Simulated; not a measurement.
## Single-point calculation, with input and output: TiW

TiW (2 atoms in the cell), computed with DFT, r2SCAN, plane waves, PAW, spin-orbit coupling.

The structure derives from a Materials Project entry.

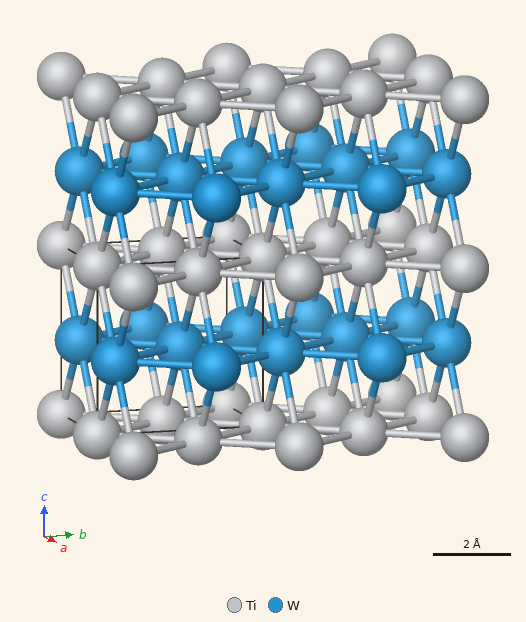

*The input geometry (ball-and-stick view of the cell 2 times as large as that of the calculation, set on its symmetry axes, repeated 2 × 2 × 2, seen slightly off an axis). An atom can appear more than once, as a periodic image.*

Near neighbours in the periodic cell (some may lie outside the picture): Ti has 4 Ti at 2.76 Å and 4 W at 2.74 Å; W has 4 Ti at 2.74 Å and 4 W at 2.76 Å.

### Input
```yaml
crystal:
  lattice:
    - [1.5937255717, -2.2546348362, 0.0]
    - [1.5937255717, 2.2546348362, 0.0]
    - [0.0, 0.0, 4.4681177881]
  atoms:
    - { symbol: Ti, position: [0.0, 0.0, 0.0] }
    - { symbol: W, position: [0.5, 0.5, 0.5] }
basis:
  ecutwfc: 500
  ecutrho_ratio: 4
  xc_grid: 1
kpoints:
  mp_grid: { grid: [10, 10, 6] }
hamiltonian:
  xc: r2scan
scf:
  occupations: { method: gaussian, width: 0.05 }
  lower_state_search: "off"
output:
  forces: true
  stress: true
  write_density: true
  write_potential: true
  elf: true
  volumetric_format: npy
magnetization:
  noncollinear: true
  spin_orbit: true
```

Run on 4 threads of Arm Neoverse V1, 24 GiB of memory available, shared host.

Run as:
```bash
dft run input.yaml --threads 4 --pin off --max-ram 9216MiB --backend cpu --events-out ev --progress --plain --runs-dir out
```

### The program's output
```
Engine: dft, aarch64-unknown-linux-gnu
Pseudopotentials: kind: paw_fr
Pseudopotential: Ti, paw_fr, valence charge 12, recommended cutoff 500 eV (meta_gga), Ti.paw#standard-fr
Pseudopotential: W, paw_fr, valence charge 14, recommended cutoff 500 eV (meta_gga), W.paw#standard-fr
Functional definition: r2SCAN
  parameter k0 = 0.174
  parameter k1 = 0.065
  parameter a1 = 4.9479
  exchange = r2scan_x(k0 = k0, k1 = k1, a1 = a1)
  correlation = r2scan_c
non-collinear run that drives no moment, with spin-orbit: no starting moment large enough to seed its density (crystal.atoms[].spin), no starting occupations that ask for one, no magnetisation constraint and no magnetic field, so the semilocal B_xc is pinned to zero
Crystal: 2 atoms, lattice volume = 32.110 Å³
Basis set: ecut = 500 eV, 793 PW (Γ)
Bands: 34, of which v1, the nominal top of the filled ones, is band 26 counted from 1 (25 counted from 0)
Symmetry: 8 space group operations + 8 with time reversal
Magnetic group: BNS 65.482 (UNI 580), of the structure as read, at distance tolerance 3.2e-5 Å
k-points: 124 of 600
Projection manifold: j_resolved (fully-relativistic pseudo-atomic orbitals)
Non-local potential: Ti, projectors of the file, l = 0: 3, l = 1: 4, l = 2: 6, l = 3: 2
Non-local potential: W, projectors of the file, l = 0: 3, l = 1: 4, l = 2: 4, l = 3: 2
PAW form: soft (Blöchl's): semilocal exchange-correlation on the pseudo side does not see the compensation charge
PAW frozen core: Ti, regenerated for the run's functional (the file was generated under x = pbe(κ = 0.804, μ = 0.2195149727645171), c = pbe(β = 0.06672455060314922))
PAW frozen core: W, regenerated for the run's functional (the file was generated under x = pbe(κ = 0.804, μ = 0.2195149727645171), c = pbe(β = 0.06672455060314922))
PAW one-centre angular grid: Ti, 590 points (default); XC on 323 of its mesh's 2605 points in the sphere
PAW one-centre angular grid: W, 590 points (default); XC on 160 Gauss nodes
Initial density: superposition of atomic densities (chi_scale 0.1, normalization cell, long waves kept (reshape's long-wave potential 0.00 eV rms))
Initial wavefunctions: pseudopotential atomic-orbital guess
Functional: x = r2scan, c = r2scan; τ floored in thin density (d = 2e-4 eV/Å³)
SCF iter   1: F=-12851.203244 eV  HF=-12879.411432 eV  |F-HF|=2.82e1  |Δ(HF+E_count)|=         —  Δρ=1.78e-1  dr2=3.05e1  dr2_τ=1.71e-1  dr2_m=0.00e0 (ungated)  ethr=3.10e-3  |M|=0.00e0 ∫|m|=0.00e0 μB  |m|>n=0.0e0 m-floor=0.0e0 τ_xc=0.0e0  β_m=0.30  ⟨swp⟩=5.8  Hψ=10260  notcnv=0  defer=10
preconditioner: auto → none  [metal: Δε(μ)=0.004 eV  Ē_g=4.315 eV  σ=0.050 eV  W_gap=0.04  n_scr=6 (ndim 8)  ℏωp=20.7 eV  f_vac=0.000  D(μ)=3.83/eV (n_scr^D=46)  sad-step TF]
SCF iter   2: F=-12875.968271 eV  HF=-12876.648861 eV  |F-HF|=6.81e-1  |Δ(HF+E_count)|=    2.76e0  Δρ=5.34e-2  dr2=1.39e0  dr2_τ=1.32e-1  dr2_m=0.00e0 (ungated)  ethr=3.10e-3  |M|=0.00e0 ∫|m|=0.00e0 μB  |m|>n=0.0e0 m-floor=0.0e0 τ_xc=0.0e0  β_m=0.31  ⟨swp⟩=3.7  Hψ=5183  notcnv=0  defer=320
SCF iter   3: F=-12876.603205 eV  HF=-12876.659032 eV  |F-HF|=5.58e-2  |Δ(HF+E_count)|=   1.02e-2  Δρ=2.79e-2  dr2=1.89e-1  dr2_τ=6.01e-3  dr2_m=0.00e0 (ungated)  ethr=3.10e-3  |M|=0.00e0 ∫|m|=0.00e0 μB  |m|>n=0.0e0 m-floor=0.0e0 τ_xc=0.0e0  β_m=0.41  ⟨swp⟩=3.1  Hψ=4075  notcnv=0  defer=330
SCF iter   4: F=-12876.647997 eV  HF=-12876.672747 eV  |F-HF|=2.47e-2  |Δ(HF+E_count)|=   1.37e-2  Δρ=1.33e-2  dr2=5.69e-2  dr2_τ=4.73e-4  dr2_m=0.00e0 (ungated)  ethr=7.27e-4  |M|=0.00e0 ∫|m|=0.00e0 μB  |m|>n=0.0e0 m-floor=0.0e0 τ_xc=0.0e0  β_m=0.59  ⟨swp⟩=2.9  Hψ=4425  notcnv=0  defer=338
SCF iter   5: F=-12876.681822 eV  HF=-12876.681888 eV  |F-HF|=6.54e-5  |Δ(HF+E_count)|=   9.14e-3  Δρ=2.72e-3  dr2=1.60e-3  dr2_τ=2.02e-5  dr2_m=0.00e0 (ungated)  ethr=2.19e-4  |M|=0.00e0 ∫|m|=0.00e0 μB  |m|>n=0.0e0 m-floor=0.0e0 τ_xc=0.0e0  β_m=0.69  ⟨swp⟩=3.0  Hψ=3860  notcnv=0  defer=338
SCF iter   6: F=-12876.682371 eV  HF=-12876.682490 eV  |F-HF|=1.20e-4  |Δ(HF+E_count)|=   6.03e-4  Δρ=4.89e-4  dr2=1.44e-4  dr2_τ=1.81e-6  dr2_m=0.00e0 (ungated)  ethr=6.16e-6  |M|=0.00e0 ∫|m|=0.00e0 μB  |m|>n=0.0e0 m-floor=0.0e0 τ_xc=0.0e0  β_m=0.74  ⟨swp⟩=2.7  Hψ=4124  notcnv=0  defer=338
SCF iter   7: F=-12876.682468 eV  HF=-12876.682489 eV  |F-HF|=2.09e-5  |Δ(HF+E_count)|=   1.46e-6  Δρ=1.76e-4  dr2=2.36e-5  dr2_τ=8.44e-8  dr2_m=0.00e0 (ungated)  ethr=5.55e-7  |M|=0.00e0 ∫|m|=0.00e0 μB  |m|>n=0.0e0 m-floor=0.0e0 τ_xc=0.0e0  β_m=0.85  ⟨swp⟩=1.2  Hψ=2470  notcnv=0  defer=338
SCF iter   8: F=-12876.682485 eV  HF=-12876.682485 eV  |F-HF|=1.70e-7  |Δ(HF+E_count)|=   4.22e-6  Δρ=2.45e-5  dr2=2.17e-7  dr2_τ=1.14e-9  dr2_m=0.00e0 (ungated)  ethr=9.06e-8  |M|=0.00e0 ∫|m|=0.00e0 μB  |m|>n=0.0e0 m-floor=0.0e0 τ_xc=0.0e0  β_m=0.83  ⟨swp⟩=1.6  Hψ=2217  notcnv=0  defer=338
SCF iter   9: F=-12876.682485 eV  HF=-12876.682485 eV  |F-HF|=2.15e-8  |Δ(HF+E_count)|=   1.93e-8  Δρ=5.60e-6  dr2=2.37e-8  dr2_τ=9.55e-11  dr2_m=0.00e0 (ungated)  ethr=3.85e-10  |M|=0.00e0 ∫|m|=0.00e0 μB  |m|>n=0.0e0 m-floor=0.0e0 τ_xc=0.0e0  ⟨swp⟩=14.3  Hψ=14340  notcnv=0
SCF 1 converged in 9 iterations: F = -12876.682485 eV  dr2 = 2.37e-8
  greatest PAW one-centre occupation: 1.001 electrons in one spin orbital (limit 2), on the Ti atom at site 0 (counted from 0), in its partial waves of l = 1
```

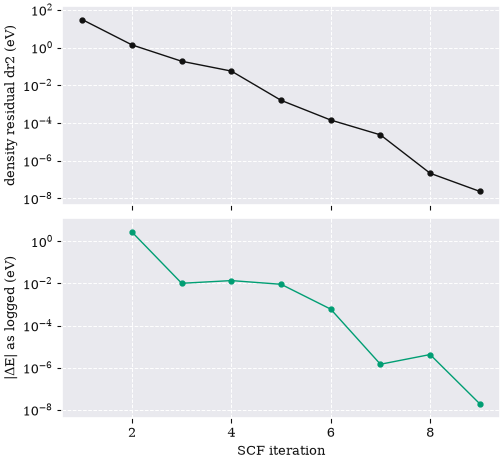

*Convergence of the self-consistent field: density residual dr2 and size of the energy change against the SCF iteration.*

The residual falls at every step.

```
SCF converged after 9 iterations
Magnetization: |M| = 0.0000 μB,  M = (+0.0000, +0.0000, +0.0000) μB
Absolute magnetization: 0.0000 μB (∫|m|)
  site 0: m = (+0.0000, +0.0000, +0.0000) μB, |m| = 0.0000 μB  (R = 1.13 Å)
  site 1: m = (+0.0000, +0.0000, +0.0000) μB, |m| = 0.0000 μB  (R = 1.13 Å)
Free energy (F): -12876.682485 eV
Harris-Foulkes:  -12876.682485 eV  (|F-HF|=2.15e-8)
Internal energy: -12876.678909 eV  (E = F + TS)
E sigma→0 (E₀):  -12876.680697 eV
Entropy (-TS):   -0.003575 eV (-1.788 meV/atom)
Fermi energy:    17.860305 eV
--- Per-component energies (eV) ---
  E_band       = -264.467878
  E_kinetic    = 723.782484
  E_local      = -1385.703280  (includes V_loc(G=0)·N_el)
  E_nonlocal   = 4.299912
  E_hartree    = 537.820769
  E_xc         = -341.785525
  E_vxc        = -392.986278  (∫ρ·V_xc dr)
  E_paw        = -9621.110659  (= ΣΔE_a)
  E_vpaw       = -312.184805  (= ΣTr[D̂ρ^β])
  E_aug_tail   = 0.000044  (compensation charges beyond the density's cutoff)
  E_vtau       = 22.684607  (kinetic-family band-sum trace: ∫τ·v_τ [+ j·A + Jᵃ·Aᵃ] dr)
  E_ewald      = -2793.119403
  E_core_change = -0.863250  (= ΣΔE_core)
  E_smearing   = -0.003575  (= −TS)
  E_closure    = 0.000000  (closes the sum)
  Σ components = -12876.682485   (vs F -12876.682485, Δ=0.00e0)
--- Forces (eV/Å), atoms counted from 1 ---
  atom   1  Ti     0.00000000     0.00000000     0.00000000
  atom   2  W     -0.00000000     0.00000000     0.00000000
  max |Σ_I F_I| component: 3.94e-31 eV/Å
--- Stress (GPa, compression-positive) ---
       -0.308228       0.000000       0.000000
        0.000000      -0.424919       0.000000
        0.000000       0.000000      -0.987164
  P = ⅓ Tr σ = -0.5734 GPa (-5.734 kbar)
--- Band table (eV; the first three rows and the last of 124) ---
  k-point 0: bands = ["-57.1115", "-57.1115", "-40.8592", "-40.8592", "-27.6732", "-27.6732", "-18.1650", "-18.1650", "-17.6171", "-17.6171", "-16.2511", "-16.2511", "-15.6220", "-15.6220", "-15.5308", "-15.5308", "9.7980", "9.7980", "13.6086", "13.6086", "15.7584", "15.7584", "18.2173", "18.2173", "18.4124", "18.4124", "18.6839", "18.6839", "19.1944", "19.1944", "20.9413", "20.9413", "21.0781", "21.0781"]
  k-point 1: bands = ["-57.1115", "-57.1115", "-40.8597", "-40.8597", "-27.6720", "-27.6720", "-18.1410", "-18.1410", "-17.6144", "-17.6144", "-16.2664", "-16.2664", "-15.6442", "-15.6442", "-15.5322", "-15.5322", "10.0618", "10.0618", "13.6463", "13.6463", "15.8295", "15.8295", "18.2350", "18.2350", "18.4652", "18.4652", "18.5828", "18.5828", "18.6893", "18.6893", "20.8636", "20.8636", "21.0166", "21.0166"]
  k-point 2: bands = ["-57.1114", "-57.1114", "-40.8606", "-40.8606", "-27.6697", "-27.6697", "-18.0909", "-18.0909", "-17.6086", "-17.6086", "-16.3005", "-16.3005", "-15.6874", "-15.6874", "-15.5348", "-15.5348", "10.7203", "10.7203", "13.6098", "13.6098", "15.9922", "15.9922", "17.3229", "17.3229", "18.2574", "18.2574", "18.4587", "18.4587", "19.2689", "19.2689", "20.5486", "20.5486", "20.7969", "20.7969"]
  k-point 123: bands = ["-56.9918", "-56.9918", "-40.7089", "-40.7089", "-27.9558", "-27.9558", "-18.5977", "-18.5977", "-18.1395", "-18.1395", "-16.6504", "-16.6504", "-16.0299", "-16.0299", "-15.7430", "-15.7430", "13.8103", "13.8103", "14.9345", "14.9345", "15.9123", "15.9123", "16.5790", "16.5790", "18.0366", "18.0366", "19.1152", "19.1152", "19.1591", "19.1591", "19.9086", "19.9086", "22.4623", "22.4623"]
```

### File rho_z.tsv
```
# z_ang	rho[e/angstrom^3]	m_x[e/angstrom^3]	m_y[e/angstrom^3]	m_z[e/angstrom^3]	m_norm[e/angstrom^3]
# format = dft-planar-average/11
# lattice	1.593725572	-2.254634836	0.000000000
# lattice	1.593725572	2.254634836	0.000000000
# lattice	0.000000000	0.000000000	4.468117788
# sites	2
# site	22	0.000000000	0.000000000	0.000000000
# site	74	1.593725572	0.000000000	2.234058894
0.000000	1.549431e0	0.000000e0	0.000000e0	0.000000e0	0.000000e0
0.124114	1.484917e0	0.000000e0	0.000000e0	0.000000e0	0.000000e0
0.248229	1.298882e0	0.000000e0	0.000000e0	0.000000e0	0.000000e0
0.372343	1.024767e0	0.000000e0	0.000000e0	0.000000e0	0.000000e0
0.496458	7.306911e-1	0.000000e0	0.000000e0	0.000000e0	0.000000e0
0.620572	4.917742e-1	0.000000e0	0.000000e0	0.000000e0	0.000000e0
0.744686	3.469980e-1	0.000000e0	0.000000e0	0.000000e0	0.000000e0
0.868801	2.850837e-1	0.000000e0	0.000000e0	0.000000e0	0.000000e0
0.992915	2.711062e-1	0.000000e0	0.000000e0	0.000000e0	0.000000e0
1.117029	2.824505e-1	0.000000e0	0.000000e0	0.000000e0	0.000000e0
1.241144	3.165692e-1	0.000000e0	0.000000e0	0.000000e0	0.000000e0
1.365258	3.867418e-1	0.000000e0	0.000000e0	0.000000e0	0.000000e0
1.489373	5.144560e-1	0.000000e0	0.000000e0	0.000000e0	0.000000e0
1.613487	7.088681e-1	0.000000e0	0.000000e0	0.000000e0	0.000000e0
1.737601	9.485355e-1	0.000000e0	0.000000e0	0.000000e0	0.000000e0
1.861716	1.180858e0	0.000000e0	0.000000e0	0.000000e0	0.000000e0
1.985830	1.351656e0	0.000000e0	0.000000e0	0.000000e0	0.000000e0
2.109945	1.441921e0	0.000000e0	0.000000e0	0.000000e0	0.000000e0
2.234059	1.467545e0	0.000000e0	0.000000e0	0.000000e0	0.000000e0
2.358173	1.441921e0	0.000000e0	0.000000e0	0.000000e0	0.000000e0
2.482288	1.351656e0	0.000000e0	0.000000e0	0.000000e0	0.000000e0
2.606402	1.180858e0	0.000000e0	0.000000e0	0.000000e0	0.000000e0
2.730516	9.485355e-1	0.000000e0	0.000000e0	0.000000e0	0.000000e0
2.854631	7.088681e-1	0.000000e0	0.000000e0	0.000000e0	0.000000e0
2.978745	5.144560e-1	0.000000e0	0.000000e0	0.000000e0	0.000000e0
3.102860	3.867418e-1	0.000000e0	0.000000e0	0.000000e0	0.000000e0
3.226974	3.165692e-1	0.000000e0	0.000000e0	0.000000e0	0.000000e0
3.351088	2.824505e-1	0.000000e0	0.000000e0	0.000000e0	0.000000e0
3.475203	2.711062e-1	0.000000e0	0.000000e0	0.000000e0	0.000000e0
3.599317	2.850837e-1	0.000000e0	0.000000e0	0.000000e0	0.000000e0
3.723431	3.469980e-1	0.000000e0	0.000000e0	0.000000e0	0.000000e0
3.847546	4.917742e-1	0.000000e0	0.000000e0	0.000000e0	0.000000e0
3.971660	7.306911e-1	0.000000e0	0.000000e0	0.000000e0	0.000000e0
4.095775	1.024767e0	0.000000e0	0.000000e0	0.000000e0	0.000000e0
4.219889	1.298882e0	0.000000e0	0.000000e0	0.000000e0	0.000000e0
4.344003	1.484917e0	0.000000e0	0.000000e0	0.000000e0	0.000000e0
```

### File v_z.tsv
```
# z_ang	v_es[eV]	v_tot[eV]	b_x[eV]	b_y[eV]	b_z[eV]
# format = dft-planar-average/11
# xc	r2scan
# density_cutoff_ev	2000
# datasets	Ti=:simpson_from_first_knot:soft:shift=0	W=:simpson_from_first_knot:soft:shift=0
# lattice	1.593725572	-2.254634836	0.000000000
# lattice	1.593725572	2.254634836	0.000000000
# lattice	0.000000000	0.000000000	4.468117788
# sites	2
# site	22	0.000000000	0.000000000	0.000000000
# site	74	1.593725572	0.000000000	2.234058894
0.000000	4.614425e0	-9.268837e0	0.000000e0	0.000000e0	0.000000e0
0.124114	4.916098e0	-8.925746e0	0.000000e0	0.000000e0	0.000000e0
0.248229	5.806564e0	-7.893202e0	0.000000e0	0.000000e0	0.000000e0
0.372343	7.251169e0	-6.174647e0	0.000000e0	0.000000e0	0.000000e0
0.496458	9.167451e0	-3.651837e0	0.000000e0	0.000000e0	0.000000e0
0.620572	1.138229e1	-6.811935e-1	0.000000e0	0.000000e0	0.000000e0
0.744686	1.359948e1	2.170669e0	0.000000e0	0.000000e0	0.000000e0
0.868801	1.543265e1	4.357301e0	0.000000e0	0.000000e0	0.000000e0
0.992915	1.646685e1	5.337333e0	0.000000e0	0.000000e0	0.000000e0
1.117029	1.655367e1	5.137100e0	0.000000e0	0.000000e0	0.000000e0
1.241144	1.576430e1	3.943468e0	0.000000e0	0.000000e0	0.000000e0
1.365258	1.396237e1	1.657512e0	0.000000e0	0.000000e0	0.000000e0
1.489373	1.121091e1	-1.896407e0	0.000000e0	0.000000e0	0.000000e0
1.613487	7.899668e0	-6.263571e0	0.000000e0	0.000000e0	0.000000e0
1.737601	4.500873e0	-1.083336e1	0.000000e0	0.000000e0	0.000000e0
1.861716	1.430739e0	-1.496137e1	0.000000e0	0.000000e0	0.000000e0
1.985830	-9.890928e-1	-1.808887e1	0.000000e0	0.000000e0	0.000000e0
2.109945	-2.530730e0	-2.005534e1	0.000000e0	0.000000e0	0.000000e0
2.234059	-3.059569e0	-2.071303e1	0.000000e0	0.000000e0	0.000000e0
2.358173	-2.530730e0	-2.005534e1	0.000000e0	0.000000e0	0.000000e0
2.482288	-9.890928e-1	-1.808887e1	0.000000e0	0.000000e0	0.000000e0
2.606402	1.430739e0	-1.496137e1	0.000000e0	0.000000e0	0.000000e0
2.730516	4.500873e0	-1.083336e1	0.000000e0	0.000000e0	0.000000e0
2.854631	7.899668e0	-6.263571e0	0.000000e0	0.000000e0	0.000000e0
2.978745	1.121091e1	-1.896407e0	0.000000e0	0.000000e0	0.000000e0
3.102860	1.396237e1	1.657512e0	0.000000e0	0.000000e0	0.000000e0
3.226974	1.576430e1	3.943468e0	0.000000e0	0.000000e0	0.000000e0
3.351088	1.655367e1	5.137100e0	0.000000e0	0.000000e0	0.000000e0
3.475203	1.646685e1	5.337333e0	0.000000e0	0.000000e0	0.000000e0
3.599317	1.543265e1	4.357301e0	0.000000e0	0.000000e0	0.000000e0
3.723431	1.359948e1	2.170669e0	0.000000e0	0.000000e0	0.000000e0
3.847546	1.138229e1	-6.811935e-1	0.000000e0	0.000000e0	0.000000e0
3.971660	9.167451e0	-3.651837e0	0.000000e0	0.000000e0	0.000000e0
4.095775	7.251169e0	-6.174647e0	0.000000e0	0.000000e0	0.000000e0
4.219889	5.806564e0	-7.893202e0	0.000000e0	0.000000e0	0.000000e0
4.344003	4.916098e0	-8.925746e0	0.000000e0	0.000000e0	0.000000e0
```

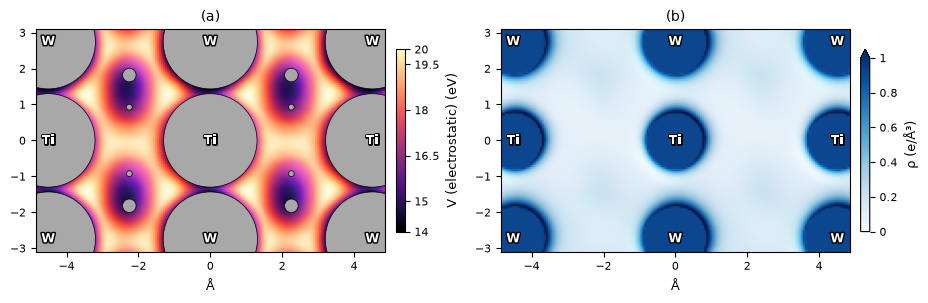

*(a) electrostatic potential energy of an electron; (b) valence pseudo-density on the (101) plane of the conventional cell. Grey discs, where drawn, cover atomic cores.*

Atoms in the plane: Ti and W. Ti–W (2.74 Å): ρ at the midpoint is about 0.31 e/Å³. Away from the nuclei the density in this plane falls to 0.2 e/Å³ at its lowest. Outside the cores the potential energy rises away from the atoms and is highest about 1.8 Å from the nearest atoms; outside the discs it spans about 5 eV, and its zero is arbitrary. In a PAW calculation such maps are meaningful between the atoms, not at the nuclei.

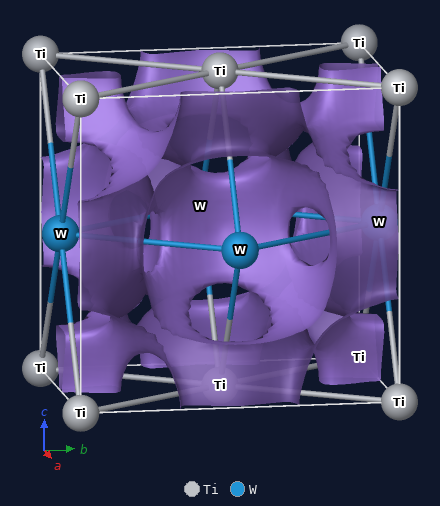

*Isosurface of the electron localisation function at 0.4 (purple), seen slightly off an axis. Core shells and regions of very low density are left out. Sticks mark near contacts. The outline is the cell set on symmetry axes.*

The ELF exceeds this value in one network that runs through the whole crystal, counted in one cell of 4 atoms.  Values along the shortest contacts: Ti–W (2.74 Å): the ELF is about 0.30 at the midpoint; no shared electron pair. Ti–Ti (2.76 Å): the ELF is about 0.15 at the midpoint; no shared electron pair.

### Results in brief

- outcome: converged
- space group (tolerance 0.01 Å): Cmmm (65)
- electrons treated: 26
- free energy: −12876.6825 eV
- Fermi energy: 17.860 eV
- net moment of the cell: 0.00 μB
- integrated absolute moment: 0.00 μB
- pressure: −0.57 GPa
- largest force (length of the vector): under 0.001 eV/Å
- wall time: 19 s (CPU time 72 s)
- peak memory: 0.72 GiB

Settings chosen away from the usual ones: scf.lower_state_search = "off", basis.xc_grid = 1.
